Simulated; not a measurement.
# Geometry relaxation of TiCo₂ (part 1 of 2)

The run: geometry relaxation of TiCo₂ (Fd-3m, 6 atoms in the cell). Method and program: DFT PBE, scalar-relativistic, plane waves, PAW, spin-polarised.

The structure derives from an entry of the Crystallography Open Database. It belongs to a series of runs on one base structure; here: relaxed functional: PBE. Figures and captions count atoms from 1; the log counts them from 0 in places.

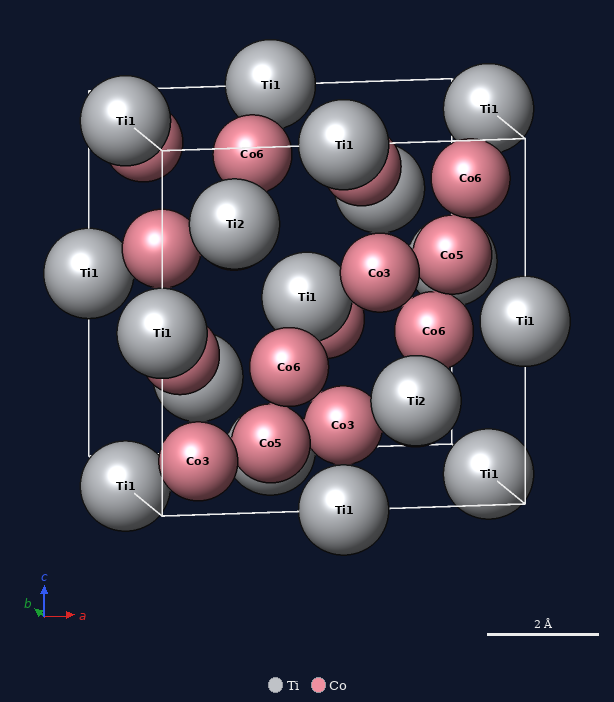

The structure as given in the input (spheres-only view of the cell 4 times as large as that of the calculation, set on its symmetry axes, seen slightly off an axis; atoms are numbered from 1 in the order of the input). An atom can appear more than once, as a periodic image.

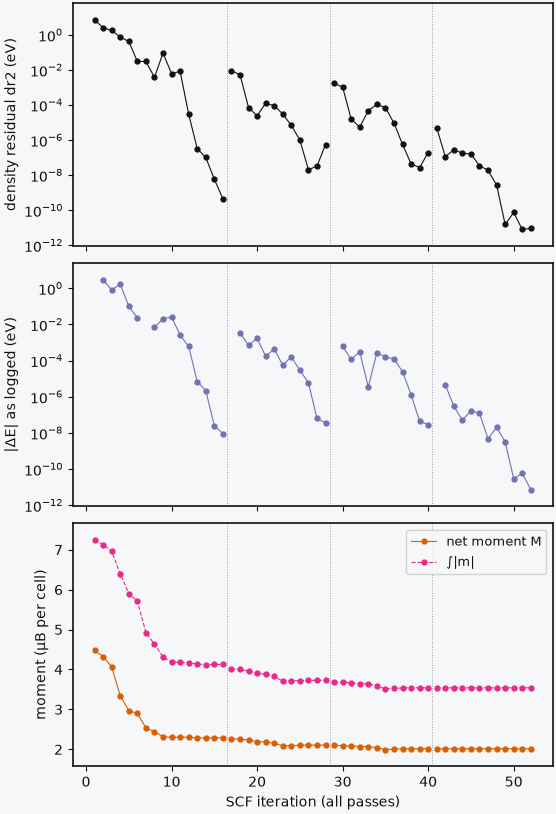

Convergence of the self-consistent field: density residual dr2, size of the energy change and magnetic moment against the SCF iteration. The dotted lines part the SCF passes of the relaxation: geometry steps, rejected trials and re-solves on a re-selected basis. The passes take 16, 12, 12 and 12 iterations. The net moment goes from 4.5 to 2.0 μB per cell.

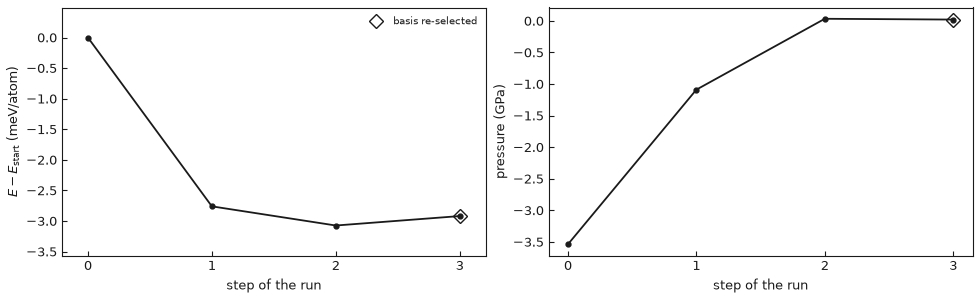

Progress of the relaxation, step by step (the first geometry is step 0 here and step 1 in the log).

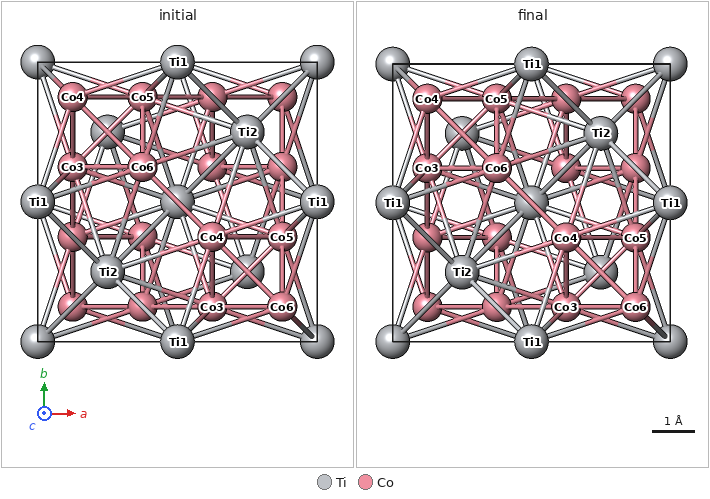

Before (left) and after (right) the relaxation, at one scale (ball-and-stick view of the cell 4 times as large as that of the calculation, set on its symmetry axes, along the c axis). Over 2 geometry steps the energy falls by 3.1 meV per atom. All forces vanish by symmetry, so only the cell relaxes. Pressure: −3.54 GPa at the start and 0.02 GPa at the end. The atoms keep their places relative to the cell (all moves are under 0.005 Å). Cell: a = b = c 6.704 → 6.657 Å (−0.7 %). Volume −2.1 %. Distances before and after: Ti1–Ti2 2.903 → 2.883 Å, Ti1–Co3 2.779 → 2.760 Å, Co3–Co4 2.370 → 2.354 Å. The space group stays Fd-3m (No. 227). A last SCF at the same geometry on a re-selected plane-wave basis shifts the energy by +0.2 meV per atom. (Atoms are counted from 1 in the order of the input.)

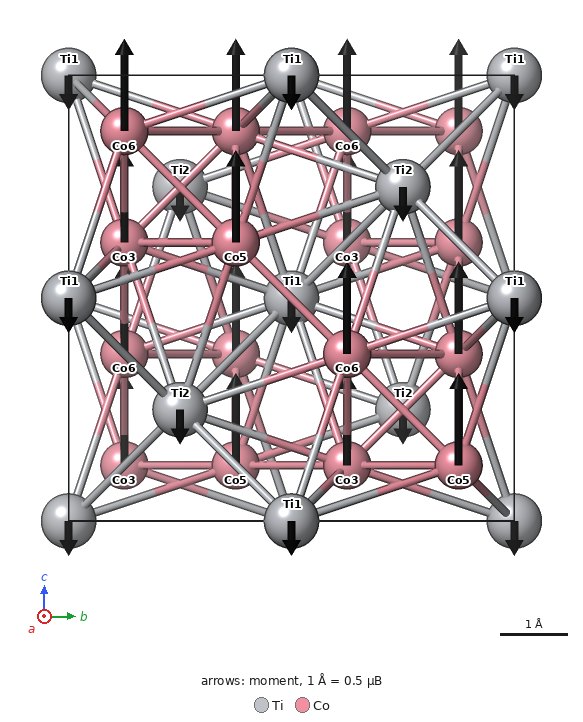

Magnetic moments of the sites as black arrows (ball-and-stick view of the cell 4 times as large as that of the calculation, set on its symmetry axes, along the a axis; atoms are numbered from 1 in the order of the input); small moments hardly show. The run is collinear, so the axis drawn is arbitrary. Site moments: all 4 Co atoms (0.69 μB); Ti1, Ti2 (−0.26 μB). They are counted near the atoms and needn't add up to the moment of the cell.

The input that produced these results follows, with the program's output.

### Input
```yaml
crystal:
  lattice:
    - [0.0, 3.352, 3.352]
    - [3.352, 0.0, 3.352]
    - [3.352, 3.352, 0.0]
  atoms:
    - { symbol: Ti, position: [0.5, 0.5, 0.5], spin: -0.73 }
    - { symbol: Ti, position: [0.75, 0.75, 0.75], spin: -0.73 }
    - { symbol: Co, position: [0.125, 0.125, 0.125], spin: 1.71 }
    - { symbol: Co, position: [0.625, 0.125, 0.125], spin: 1.71 }
    - { symbol: Co, position: [0.125, 0.125, 0.625], spin: 1.71 }
    - { symbol: Co, position: [0.125, 0.625, 0.125], spin: 1.71 }
basis:
  ecutwfc: 420
kpoints:
  mp_grid: { grid: [10, 10, 10] }
hamiltonian:
  xc: pbe
scf:
  occupations: { method: gaussian, width: 0.1 }
output:
  forces: true
  stress: true
  eigenvalues: true
  populations: true
magnetization:
  spin_polarized: true
relax:
  adjacent_minimum: "off"
  f_tol: 0.01
  max_steps: 60
  cell: { stress_tol: 0.05 }
```

Launch command:
```bash
dft run input.yaml --threads 1 --pin off --max-ram 2560MiB --backend cpu --events-out ev --progress --plain --runs-dir out
```

### What the program printed
```
Engine: dft, x86_64-unknown-linux-gnu
Pseudopotentials: kind: paw
Pseudopotential: Ti, paw, valence charge 12, recommended cutoff 420 eV (normal), Ti.paw
Pseudopotential: Co, paw, valence charge 17, recommended cutoff 420 eV (normal), Co.paw
Functional definition: PBE
  parameter kappa = 0.804
  parameter beta = 0.06672455060314922
  exchange = pbe_x(kappa = kappa, mu = beta*pi^2/3)
  correlation = pbe_c(beta = beta)
Crystal: 6 atoms, lattice volume = 75.326 Å³
Basis set: ecut = 420 eV, 1459 PW (Γ), exchange–correlation on 64×64×64 points (8 copies of the dense FFT grid, shifted against one another)
Bands: 61, of which v1, the nominal top of the filled ones, is band 46 counted from 1 (45 counted from 0)
Symmetry: 48 space group operations
Space group: Fd-3m (ITA 227), of the structure as read, at distance tolerance 4.2e-5 Å
Magnetic group: BNS 227.128 (UNI 1630), of the structure as read, at distance tolerance 4.2e-5 Å
k-points: 47 of 1000
Non-local potential: Ti, projectors of the file, l = 0: 3, l = 1: 2, l = 2: 3, l = 3: 1
Non-local potential: Co, projectors of the file, l = 0: 3, l = 1: 2, l = 2: 3, l = 3: 1
PAW form: soft (Blöchl's): semilocal exchange-correlation on the pseudo side does not see the compensation charge
PAW one-centre angular grid: Ti, 590 points (default); XC on 64 Gauss nodes
PAW one-centre angular grid: Co, 590 points (default); XC on 64 Gauss nodes
Initial density: superposition of atomic densities (chi_scale 0.1, normalization cell)
Starting moments: Σ|m| = 8.3 μB on 6 of 6 sites
Initial wavefunctions: pseudopotential atomic-orbital guess
Functional: x = pbe(κ = 0.804, μ = 0.2195149727645171), c = pbe(β = 0.06672455060314922)
SCF iter   1: F=—  HF=-25505.989155 eV  |F-HF|=—  |Δ(HF+E_count)|=         —  Δρ=6.12e-2 (↑5.94e-2 ↓6.12e-2)  dr2=7.03e0  dr2_m=1.58e-1  M=4.478 μB ∫|m|=7.238 μB  β_m=0.30  ethr=3.10e-3  ⟨swp⟩=4.6  Hψ=16735  notcnv=0  defer=16
Mixer restart at iter 1: flushing history
preconditioner: auto → Kerker (q_TF=auto, 2.821 Å⁻¹)  [metal: Δε(μ)=0.002 eV  Ē_g=5.705 eV  σ=0.100 eV  W_gap=0.01  n_scr=26 (ndim 8)  ℏωp=28.4 eV  f_vac=0.000  D(μ)=4.83/eV (n_scr^D=58)]
spin=Collinear: Kerker preconditioning applied to the charge; magnetization (m = ρ↑ − ρ↓) channel mixes plain (no charge-response kernel on spin).
SCF iter   2: F=—  HF=-25503.205178 eV  |F-HF|=—  |Δ(HF+E_count)|=    2.78e0  Δρ=3.01e-2 (↑1.84e-2 ↓3.01e-2)  dr2=2.58e0  dr2_m=8.61e-2  M=4.323 μB ∫|m|=7.127 μB  β_m=0.36  ethr=3.10e-3  ⟨swp⟩=2.0  Hψ=9328  notcnv=0  defer=596
SCF iter   3: F=—  HF=-25504.021797 eV  |F-HF|=—  |Δ(HF+E_count)|=   8.17e-1  Δρ=2.48e-2 (↑1.22e-2 ↓2.48e-2)  dr2=1.78e0  dr2_m=7.69e-2  M=4.064 μB ∫|m|=6.957 μB  β_m=0.68  ethr=2.80e-3  ⟨swp⟩=2.0  Hψ=6533  notcnv=0  defer=597
SCF iter   4: F=—  HF=-25505.668914 eV  |F-HF|=—  |Δ(HF+E_count)|=    1.65e0  Δρ=2.62e-2 (↑5.41e-3 ↓2.62e-2)  dr2=7.51e-1  dr2_m=1.09e-1  M=3.345 μB ∫|m|=6.390 μB  β_m=0.67  ethr=1.93e-3  ⟨swp⟩=2.7  Hψ=8939  notcnv=0  defer=604
SCF iter   5: F=—  HF=-25505.769691 eV  |F-HF|=—  |Δ(HF+E_count)|=   1.01e-1  Δρ=2.24e-2 (↑2.24e-2 ↓8.14e-3)  dr2=4.19e-1  dr2_m=3.77e-2  M=2.969 μB ∫|m|=5.900 μB  β_m=0.92  ethr=8.16e-4  ⟨swp⟩=2.4  Hψ=9208  notcnv=0  defer=542
SCF iter   6: F=—  HF=-25505.792207 eV  |F-HF|=—  |Δ(HF+E_count)|=   2.25e-2  Δρ=1.12e-2 (↑1.12e-2 ↓3.35e-3)  dr2=3.06e-2  dr2_m=2.97e-2  M=2.900 μB ∫|m|=5.711 μB  β_m=0.83  ethr=4.56e-4  ⟨swp⟩=2.3  Hψ=8343  notcnv=0  defer=528
SCF iter   7: F=—  HF=-25505.802726 eV  |F-HF|=—  |Δ(HF+E_count)|=         —  Δρ=1.86e-2 (↑1.17e-2 ↓1.86e-2)  dr2=3.04e-2  dr2_m=1.58e-1  M=2.540 μB ∫|m|=4.924 μB  β_m=0.83  ethr=3.32e-5  ⟨swp⟩=2.0  Hψ=11147  notcnv=0  defer=541
Mixer restart at iter 7: flushing history
SCF iter   8: F=—  HF=-25505.809756 eV  |F-HF|=—  |Δ(HF+E_count)|=   7.03e-3  Δρ=9.97e-3 (↑9.97e-3 ↓8.62e-3)  dr2=3.80e-3  dr2_m=5.86e-2  M=2.439 μB ∫|m|=4.632 μB  β_m=0.91  ethr=3.31e-5  ⟨swp⟩=2.5  Hψ=9876  notcnv=0  defer=548
SCF iter   9: F=—  HF=-25505.829643 eV  |F-HF|=—  |Δ(HF+E_count)|=   1.99e-2  Δρ=1.02e-2 (↑4.88e-3 ↓1.02e-2)  dr2=9.14e-2  dr2_m=5.31e-3  M=2.321 μB ∫|m|=4.309 μB  β_m=0.69  ethr=4.13e-6  ⟨swp⟩=2.4  Hψ=11246  notcnv=0  defer=552
SCF iter  10: F=—  HF=-25505.803197 eV  |F-HF|=—  |Δ(HF+E_count)|=   2.64e-2  Δρ=2.24e-3 (↑2.24e-3 ↓1.39e-3)  dr2=6.16e-3  dr2_m=1.51e-4  M=2.298 μB ∫|m|=4.187 μB  β_m=0.84  ethr=4.13e-6  ⟨swp⟩=2.3  Hψ=11208  notcnv=0  defer=555
SCF iter  11: F=—  HF=-25505.805726 eV  |F-HF|=—  |Δ(HF+E_count)|=   2.53e-3  Δρ=1.90e-3 (↑1.90e-3 ↓1.86e-3)  dr2=8.34e-3  dr2_m=1.53e-5  M=2.308 μB ∫|m|=4.179 μB  β_m=0.92  ethr=4.13e-6  ⟨swp⟩=1.2  Hψ=6470  notcnv=0  defer=547
SCF iter  12: F=—  HF=-25505.805122 eV  |F-HF|=—  |Δ(HF+E_count)|=   6.04e-4  Δρ=6.54e-4 (↑6.54e-4 ↓5.72e-4)  dr2=2.95e-5  dr2_m=2.49e-4  M=2.300 μB ∫|m|=4.164 μB  β_m=0.79  ethr=4.13e-6  ⟨swp⟩=2.0  Hψ=7688  notcnv=0  defer=544
SCF iter  13: F=—  HF=-25505.805115 eV  |F-HF|=—  |Δ(HF+E_count)|=   6.88e-6  Δρ=2.04e-4 (↑2.04e-4 ↓1.99e-4)  dr2=3.27e-7  dr2_m=2.77e-5  M=2.290 μB ∫|m|=4.135 μB  β_m=0.80  ethr=3.21e-8  ⟨swp⟩=2.0  Hψ=10159  notcnv=0  defer=546
SCF iter  14: F=—  HF=-25505.805113 eV  |F-HF|=—  |Δ(HF+E_count)|=   2.18e-6  Δρ=3.14e-5 (↑2.67e-5 ↓3.14e-5)  dr2=1.02e-7  dr2_m=5.55e-7  M=2.287 μB ∫|m|=4.124 μB  β_m=0.90  ethr=3.55e-10  ⟨swp⟩=3.0  Hψ=10909  notcnv=0  defer=546
SCF iter  15: F=—  HF=-25505.805113 eV  |F-HF|=—  |Δ(HF+E_count)|=   2.49e-8  Δρ=7.85e-6 (↑7.85e-6 ↓5.64e-6)  dr2=5.87e-9  dr2_m=3.02e-8  M=2.288 μB ∫|m|=4.126 μB  β_m=0.95  ethr=1.11e-10  ⟨swp⟩=2.0  Hψ=8968  notcnv=0  defer=546
SCF iter  16: F=-25505.805113 eV  HF=-25505.805113 eV  |F-HF|=3.42e-10  |Δ(HF+E_count)|=   9.25e-9  Δρ=1.47e-6 (↑1.47e-6 ↓1.40e-6)  dr2=4.45e-10  dr2_m=1.27e-9  M=2.288 μB ∫|m|=4.125 μB  ethr=6.38e-12  ⟨swp⟩=7.8  Hψ=20185  notcnv=0
SCF 1 converged in 16 iterations: F = -25505.805113 eV  dr2 = 4.45e-10
  greatest PAW one-centre occupation: 1.000 electrons in one spin orbital (limit 2), on the Co atom at site 5 (counted from 0), in its partial waves of l = 0
relax step   1: F+E_penalty+E_count = -25505.80511329 eV  Δ(F+E_penalty+E_count) = +0.000e0 eV  max|allowed force component| = 4.530e-18 eV/Å  Δτ_max = 0.0000 Å  P = -3.538 GPa  Ω = 75.326 Å³  (16 SCF iters, dr2 threshold 1.00e-7 eV, accepted)
Crystal: 6 atoms, lattice volume = 74.238 Å³
Initial density: handed on by an earlier stage of this run
Starting moments: Σ|m| = 8.3 μB on 6 of 6 sites; this step starts from the density that it was given
Initial wavefunctions: those handed on with the density
iter 1 solved again at ethr=9.92e-6 eV; its pass at ethr=3.10e-3 eV (dr2=9.12e-3 eV) is discarded
SCF iter   1: F=—  HF=-25505.821753 eV  |F-HF|=—  |Δ(HF+E_count)|=         —  Δρ=4.74e-3 (↑4.74e-3 ↓1.76e-3)  dr2=8.95e-3  dr2_m=5.54e-3  M=2.264 μB ∫|m|=4.009 μB  β_m=0.65  ethr=9.92e-6  ⟨swp⟩=1.0  Hψ=22166  notcnv=0
preconditioner: auto → Kerker (q_TF=auto, 1.944 Å⁻¹)  [metal: Δε(μ)=0.003 eV  Ē_g=5.027 eV  σ=0.100 eV  W_gap=0.02  n_scr=14 (ndim 8)  ℏωp=28.6 eV  f_vac=0.000  D(μ)=8.32/eV (n_scr^D=112)]
spin=Collinear: Kerker preconditioning applied to the charge; magnetization (m = ρ↑ − ρ↓) channel mixes plain (no charge-response kernel on spin).
SCF iter   2: F=—  HF=-25505.818391 eV  |F-HF|=—  |Δ(HF+E_count)|=   3.36e-3  Δρ=3.07e-3 (↑1.17e-3 ↓3.07e-3)  dr2=5.33e-3  dr2_m=9.36e-4  M=2.256 μB ∫|m|=4.001 μB  β_m=0.42  ethr=9.73e-6  ⟨swp⟩=2.0  Hψ=10724  notcnv=0
SCF iter   3: F=—  HF=-25505.819083 eV  |F-HF|=—  |Δ(HF+E_count)|=   6.92e-4  Δρ=1.98e-3 (↑1.98e-3 ↓1.97e-3)  dr2=7.12e-5  dr2_m=2.63e-3  M=2.233 μB ∫|m|=3.961 μB  β_m=0.71  ethr=5.80e-6  ⟨swp⟩=2.8  Hψ=10108  notcnv=0
SCF iter   4: F=—  HF=-25505.820809 eV  |F-HF|=—  |Δ(HF+E_count)|=   1.73e-3  Δρ=1.77e-3 (↑1.77e-3 ↓1.68e-3)  dr2=2.43e-5  dr2_m=2.01e-3  M=2.196 μB ∫|m|=3.901 μB  β_m=0.12  ethr=7.74e-8  ⟨swp⟩=2.1  Hψ=10138  notcnv=0
SCF iter   5: F=—  HF=-25505.820979 eV  |F-HF|=—  |Δ(HF+E_count)|=   1.70e-4  Δρ=1.41e-3 (↑1.19e-3 ↓1.41e-3)  dr2=1.25e-4  dr2_m=1.12e-3  M=2.186 μB ∫|m|=3.882 μB  β_m=0.17  ethr=2.64e-8  ⟨swp⟩=2.2  Hψ=10143  notcnv=0
SCF iter   6: F=—  HF=-25505.821421 eV  |F-HF|=—  |Δ(HF+E_count)|=   4.42e-4  Δρ=8.88e-4 (↑6.41e-4 ↓8.88e-4)  dr2=9.12e-5  dr2_m=3.66e-4  M=2.157 μB ∫|m|=3.829 μB  β_m=0.49  ethr=2.64e-8  ⟨swp⟩=2.8  Hψ=10629  notcnv=0
SCF iter   7: F=—  HF=-25505.821477 eV  |F-HF|=—  |Δ(HF+E_count)|=   5.60e-5  Δρ=1.64e-4 (↑1.64e-4 ↓1.42e-4)  dr2=3.07e-5  dr2_m=1.69e-6  M=2.087 μB ∫|m|=3.705 μB  β_m=0.75  ethr=2.64e-8  ⟨swp⟩=2.5  Hψ=11256  notcnv=0
SCF iter   8: F=—  HF=-25505.821636 eV  |F-HF|=—  |Δ(HF+E_count)|=   1.59e-4  Δρ=1.07e-4 (↑3.58e-5 ↓1.07e-4)  dr2=6.85e-6  dr2_m=1.96e-6  M=2.096 μB ∫|m|=3.714 μB  β_m=0.87  ethr=2.64e-8  ⟨swp⟩=2.0  Hψ=10093  notcnv=0
SCF iter   9: F=—  HF=-25505.821664 eV  |F-HF|=—  |Δ(HF+E_count)|=   2.85e-5  Δρ=6.07e-5 (↑2.86e-5 ↓6.07e-5)  dr2=1.01e-6  dr2_m=1.23e-6  M=2.102 μB ∫|m|=3.721 μB  β_m=0.94  ethr=7.45e-9  ⟨swp⟩=2.6  Hψ=9504  notcnv=0
SCF iter  10: F=—  HF=-25505.821670 eV  |F-HF|=—  |Δ(HF+E_count)|=   6.01e-6  Δρ=1.60e-5 (↑1.60e-5 ↓1.24e-5)  dr2=2.06e-8  dr2_m=1.35e-7  M=2.108 μB ∫|m|=3.729 μB  β_m=0.97  ethr=1.09e-9  ⟨swp⟩=2.2  Hψ=10196  notcnv=0
SCF iter  11: F=—  HF=-25505.821670 eV  |F-HF|=—  |Δ(HF+E_count)|=   6.26e-8  Δρ=4.53e-6 (↑4.53e-6 ↓2.02e-6)  dr2=3.23e-8  dr2_m=1.61e-9  M=2.107 μB ∫|m|=3.728 μB  β_m=0.98  ethr=2.24e-11  ⟨swp⟩=2.1  Hψ=9175  notcnv=0
SCF iter  12: F=-25505.821670 eV  HF=-25505.821670 eV  |F-HF|=4.83e-7  |Δ(HF+E_count)|=   3.64e-8  Δρ=2.21e-5 (↑8.72e-6 ↓2.21e-5)  dr2=5.59e-7  dr2_m=3.45e-8  M=2.107 μB ∫|m|=3.729 μB  ethr=2.24e-11  ⟨swp⟩=1.0  Hψ=16509  notcnv=0
SCF 2 converged in 12 iterations: F = -25505.821670 eV  dr2 = 5.59e-7
relax step   2: F+E_penalty+E_count = -25505.82166966 eV  Δ(F+E_penalty+E_count) = -1.656e-2 eV  max|allowed force component| = 2.891e-17 eV/Å  Δτ_max = 0.0000 Å  P = -1.089 GPa  Ω = 74.238 Å³  energy of the carried Pulay correction = +7.134e-4 eV  (12 SCF iters, dr2 threshold 6.00e-7 eV, accepted)
Crystal: 6 atoms, lattice volume = 73.764 Å³
iter 1 solved again at ethr=1.45e-6 eV; its pass at ethr=3.10e-3 eV (dr2=1.34e-3 eV) is discarded
```

The PBE cell relaxation behind this (6 atoms in its input) took 5.4 min on one thread of Intel Xeon at 2.5 GHz (Skylake/Cascade Lake), with a peak memory of 0.66 GiB. The host was shared, so the time is rough. The program was a development build.
